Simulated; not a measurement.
# Run report: InGaN2, single-point calculation

- system: InGaN2 (P3m1, 4 atoms in the cell)
- method: DFT, PBEsol, plane waves, PAW, no spin polarisation

The structure derives from a Materials Project entry. Figures and captions count atoms from 1; the log counts them from 0 in places.

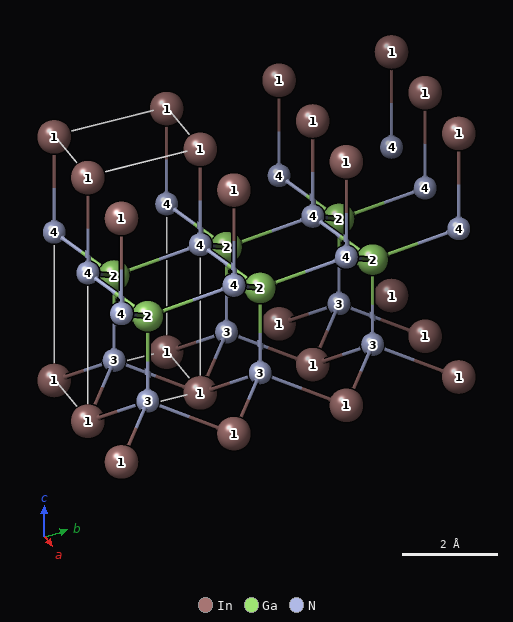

The structure (ball-and-stick view of the cell of the calculation, repeated 2 × 3 × 1, seen slightly off an axis; atoms are numbered from 1 in the order of the input). An atom can appear more than once, as a periodic image. Near neighbours in the periodic cell (some may lie outside the picture): In has 4 N at 2.05 to 2.10 Å; Ga has 4 N at 1.87 to 1.95 Å; N has 1 Ga at 1.87 Å and 3 In at 2.05 Å; N has 3 Ga at 1.95 Å and 1 In at 2.10 Å.

Input file
```yaml
crystal:
  lattice:
    - [3.2395069204, 0.0, 0.0]
    - [-1.6197534602, 2.8054952888, 0.0]
    - [0.0, 0.0, 5.360433123]
  atoms:
    - { symbol: In, position: [0.0, 0.0, 0.9936117665] }
    - { symbol: Ga, position: [0.6666666667, 0.3333333333, 0.4973199888] }
    - { symbol: "N", position: [0.6666666667, 0.3333333333, 0.1486516354] }
    - { symbol: "N", position: [0.0, 0.0, 0.6020156093] }
basis:
  ecutwfc: 420
kpoints:
  mp_grid: { grid: [12, 12, 8] }
hamiltonian:
  xc: pbesol
scf:
  occupations: { method: fixed }
  eigensolver: { kind: davidson }
output:
  forces: true
  eigenvalues: true
  stress: true
```

Launch command:
```bash
dft run input.yaml --threads 1 --pin off --max-ram 3072MiB --backend cpu --events-out ev --progress --plain --runs-dir out
```

What the program printed
```
Engine: dft, x86_64-unknown-linux-gnu
Pseudopotentials: kind: paw
Pseudopotential: In, paw, valence charge 13, recommended cutoff 420 eV (normal), In.paw
Pseudopotential: Ga, paw, valence charge 13, recommended cutoff 420 eV (normal), Ga.paw
Pseudopotential: N, paw, valence charge 5, recommended cutoff 420 eV (normal), N.paw
Functional definition: PBEsol
  exchange = pbesol_x
  correlation = pbesol_c
davidson cushion auto → on  (no smearing: the cushion is to keep the highest requested band from converging to the state above it; pin scf.eigensolver.cushion to override)
Crystal: 4 atoms, lattice volume = 48.718 Å³
Basis set: ecut = 420 eV, 965 PW (Γ), exchange–correlation on 48×48×72 points (8 copies of the dense FFT grid, shifted against one another)
Bands: 22, of which v1, the nominal top of the filled ones, is band 18 counted from 1 (17 counted from 0)
Symmetry: 6 space group operations
Space group: P3m1 (ITA 156), of the structure as read, at distance tolerance 3.7e-5 Å
k-points: 131 of 1152 (time reversal used)
Non-local potential: In, projectors of the file, l = 0: 2, l = 1: 2, l = 2: 2, l = 3: 2
Non-local potential: Ga, projectors of the file, l = 0: 2, l = 1: 2, l = 2: 3, l = 3: 1
Non-local potential: N, projectors of the file, l = 0: 2, l = 1: 2, l = 2: 1
PAW form: soft (Blöchl's): semilocal exchange-correlation on the pseudo side does not see the compensation charge
PAW frozen core: In, regenerated for the run's functional, and the local potential with it (the file was generated under x = pbe(κ = 0.804, μ = 0.2195149727645171), c = pbe(β = 0.06672455060314922))
PAW frozen core: Ga, regenerated for the run's functional, and the local potential with it (the file was generated under x = pbe(κ = 0.804, μ = 0.2195149727645171), c = pbe(β = 0.06672455060314922))
PAW frozen core: N, regenerated for the run's functional, and the local potential with it (the file was generated under x = pbe(κ = 0.804, μ = 0.2195149727645171), c = pbe(β = 0.06672455060314922))
PAW one-centre angular grid: In, 590 points (default); XC on 64 Gauss nodes
PAW one-centre angular grid: Ga, 590 points (default); XC on 64 Gauss nodes
PAW one-centre angular grid: N, 110 points (default); XC on 64 Gauss nodes
Initial density: superposition of atomic densities (neutral atoms: chi_scale 0, normalization atom), corrected by the library's trained network
Initial wavefunctions: pseudopotential atomic-orbital guess
Functional: x = pbesol(κ = 0.804, μ = 0.12345679012345678), c = pbesol(β = 0.046)
SCF iter   1: F=—  HF=-10026.197512 eV  |F-HF|=—  |Δ(HF+E_count)|=         —  Δρ=1.35e-2  dr2=9.16e-2  ethr=1.77e-3  ⟨swp⟩=7.2  Hψ=13739  notcnv=0
preconditioner: auto → Resta (q_TF=auto, 2.594 Å⁻¹)  ε∞=5.0  [insulator: Δε(μ)=0.504 eV  Ē_g=16.056 eV  n_scr=22 (ndim 8)  ℏωp=31.9 eV  f_vac=0.003  ε∞_Penn≈5.0]
iter 2 solved again at ethr=7.73e-6 eV; its pass at ethr=2.55e-4 eV (dr2=2.78e-3 eV) is discarded
SCF iter   2: F=—  HF=-10026.172903 eV  |F-HF|=—  |Δ(HF+E_count)|=   2.46e-2  Δρ=2.34e-3  dr2=2.73e-3  ethr=7.73e-6  ⟨swp⟩=3.2  Hψ=14700  notcnv=0
SCF iter   3: F=—  HF=-10026.172335 eV  |F-HF|=—  |Δ(HF+E_count)|=   5.68e-4  Δρ=9.57e-4  dr2=4.09e-4  ethr=7.57e-6  ⟨swp⟩=3.0  Hψ=6506  notcnv=0
automatic band count: iteration 3 solves 21 bands in place of 22: the levels show a gap, and the empty bands left out lie too high to hold charge; the band table lists the bands solved (type scf.n_extra_bands for more)
SCF iter   4: F=—  HF=-10026.172329 eV  |F-HF|=—  |Δ(HF+E_count)|=   5.79e-6  Δρ=3.04e-4  dr2=4.71e-5  ethr=1.14e-6  ⟨swp⟩=3.5  Hψ=7272  notcnv=0  defer=26
SCF iter   5: F=—  HF=-10026.172329 eV  |F-HF|=—  |Δ(HF+E_count)|=   6.78e-7  Δρ=1.57e-4  dr2=8.73e-6  ethr=1.31e-7  ⟨swp⟩=4.2  Hψ=9149  notcnv=0  defer=2
SCF iter   6: F=—  HF=-10026.172328 eV  |F-HF|=—  |Δ(HF+E_count)|=   8.29e-7  Δρ=4.93e-5  dr2=1.10e-6  ethr=2.42e-8  ⟨swp⟩=3.0  Hψ=7834  notcnv=0
SCF iter   7: F=—  HF=-10026.172328 eV  |F-HF|=—  |Δ(HF+E_count)|=   5.98e-7  Δρ=2.04e-5  dr2=2.25e-7  ethr=3.04e-9  ⟨swp⟩=3.0  Hψ=8267  notcnv=0
SCF iter   8: F=-10026.172328 eV  HF=-10026.172328 eV  |F-HF|=8.62e-10  |Δ(HF+E_count)|=   1.31e-8  Δρ=6.87e-6  dr2=2.30e-8  ethr=6.25e-10  ⟨swp⟩=3.0  Hψ=7282  notcnv=0
SCF 1 converged in 8 iterations: F = -10026.172328 eV  dr2 = 2.30e-8
  Residual-converged pass: ⟨swp⟩=3.0  Hψ=7615  notcnv=0  max |occ|·‖R‖ = 6.1e-6 eV (tolerance 6.7e-6 eV)  dr2=2.39e-8  dr2_onsite=4.06e-9  max |Δocc| = 0.0e0
  greatest PAW one-centre occupation: 0.995 electrons in one spin orbital (limit 2), on the Ga atom at site 1 (counted from 0), in its partial waves of l = 2
```

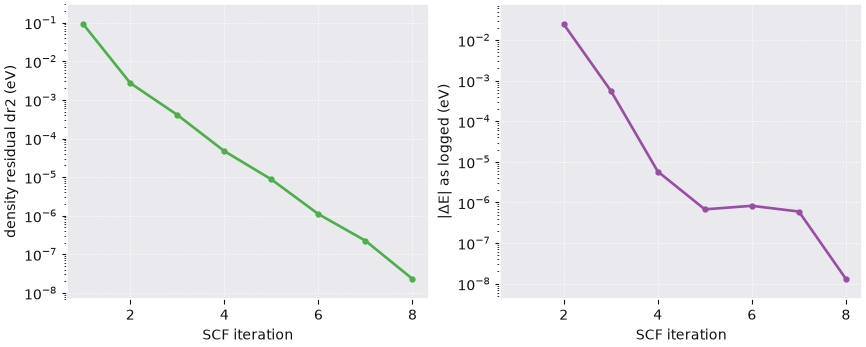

Convergence of the self-consistent field: density residual dr2 and size of the energy change against the SCF iteration. The residual falls at every step.

```
SCF converged after 8 iterations
Free energy (F): -10026.172328 eV
Harris-Foulkes:  -10026.172328 eV  (|F-HF|=8.62e-10)
Internal energy: -10026.172328 eV  (E = F + TS)
E sigma→0 (E₀):  -10026.172328 eV
Fermi energy:    11.254608 eV
--- Per-component energies (eV) ---
  E_band       = 37.280450
  E_kinetic    = 628.170099
  E_local      = -3107.284098  (includes V_loc(G=0)·N_el)
  E_nonlocal   = 892.991637
  E_hartree    = 1349.821390
  E_xc         = -402.279251
  E_vxc        = -312.044762  (∫ρ·V_xc dr)
  E_paw        = -6286.072676  (= ΣΔE_a)
  E_vpaw       = -764.197166  (= ΣTr[D̂ρ^β])
  E_aug_tail   = 0.000171  (compensation charges beyond the density's cutoff)
  E_ewald      = -3102.674678
  E_core_change = 1.155078  (= ΣΔE_core)
  E_smearing   = -0.000000  (= −TS)
  E_closure    = -0.000000  (closes the sum)
  Σ components = -10026.172328   (vs F -10026.172328, Δ=0.00e0)
--- Forces (eV/Å), atoms counted from 1 ---
  atom   1  In     0.00000000    -0.00000000    -0.00010491
  atom   2  Ga    -0.00000000     0.00000000     0.00013023
  atom   3  N      0.00000000    -0.00000000    -0.00003565
  atom   4  N      0.00000000    -0.00000000     0.00003583
  max |Σ_I F_I| component: 2.55e-5 eV/Å
--- Stress (GPa, compression-positive) ---
       17.997551       0.000000       0.000000
        0.000000      17.997551      -0.000000
        0.000000      -0.000000      17.998527
  P = ⅓ Tr σ = 17.9979 GPa (179.979 kbar)
--- Band table (eV; the first three rows and the last of 131) ---
  k-point 0: bands = ["-5.0036", "-4.3616", "-2.6359", "-2.6352", "-2.6352", "-2.4374", "-2.4374", "-2.3177", "-2.3177", "-1.8393", "-1.8393", "-0.5692", "3.8354", "9.7887", "9.7887", "10.8120", "11.2546", "11.2546", "11.8606", "15.0155", "18.9758"]
  k-point 1: bands = ["-4.9696", "-4.3624", "-2.6352", "-2.6352", "-2.6177", "-2.4441", "-2.4441", "-2.3103", "-2.3103", "-1.8403", "-1.8403", "-0.7681", "4.1452", "9.8188", "9.8188", "10.2322", "11.2200", "11.2200", "12.3802", "15.0073", "18.8638"]
  k-point 2: bands = ["-4.8807", "-4.3675", "-2.6350", "-2.6350", "-2.5530", "-2.4586", "-2.4586", "-2.2942", "-2.2942", "-1.8429", "-1.8429", "-1.2188", "4.9250", "9.2700", "9.8983", "9.8983", "11.1308", "11.1308", "13.1419", "14.9753", "18.5637"]
  k-point 130: bands = ["-4.4640", "-4.1131", "-2.5160", "-2.5132", "-2.4830", "-2.3880", "-2.2345", "-2.0437", "-1.9927", "-1.9358", "-0.4597", "0.5068", "4.5941", "5.4469", "6.4783", "7.2833", "9.1513", "9.6538", "16.7264", "17.0269", "17.0591"]
```

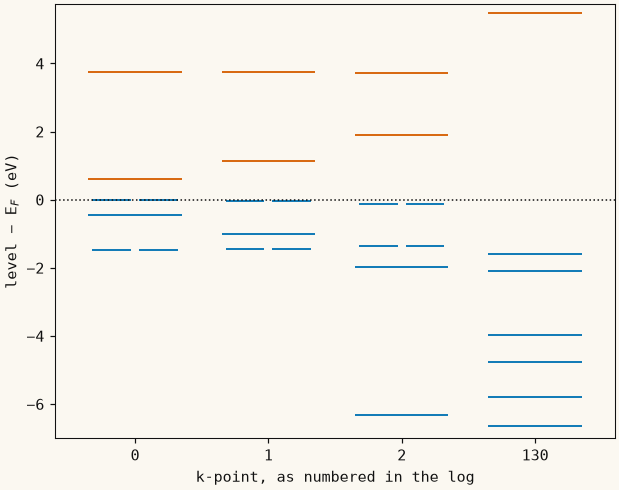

Kohn–Sham levels near the Fermi level (dotted) at the few k-points that the log prints; levels within 0.02 eV of each other stand side by side. Among these points the highest filled and lowest empty levels are 0.61 eV apart, which is the gap on the mesh.

Summary

```tsv
quantity	value
outcome	converged
space group (tolerance 0.01 Å)	P3m1 (156)
electrons treated	36
free energy	−10026.1723 eV
Fermi energy	11.255 eV
gap on the k-point mesh	0.61 eV
pressure	18.00 GPa
largest force (length of the vector)	under 0.001 eV/Å
hardware	1 thread of Intel Xeon (Sapphire Rapids), 192 GiB of memory available, shared host
wall time	21 s
peak memory	0.44 GiB
```

Remarks

Settings chosen away from the usual ones: scf.eigensolver.kind set to davidson. The cell is under a pressure of 18.0 GPa at this level, so it is not at its equilibrium volume.
